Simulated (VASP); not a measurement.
# Electron bands of FePSe₃ by spin

FePSe₃, trigonal, space group R3̄ (No. 148), with a = 6.166 Å and c = 19.038 Å. An SCAN calculation by VASP (3 × 3 × 3 k-points). The cell of 10 atoms carries a moment of 3.33 μB. Zero is the Fermi level, the same for both spins.

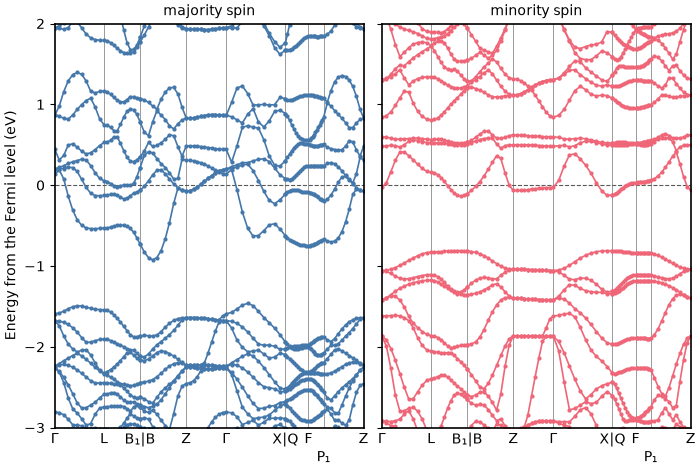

Three majority bands cross the Fermi level. One minority band crosses the Fermi level. The bands are those of this one magnetic state; whether another order of the moments lies lower isn't tested here. Spin–orbit coupling isn't included.

The run (VASP, SCF and bands, SCAN, spin-polarised, FePSe3, 10 atoms, k-mesh 3×3×3, cutoff 400 eV) took 8.1 min on 8 MPI ranks of Intel Xeon 6975P-C (Granite Rapids), shared host.
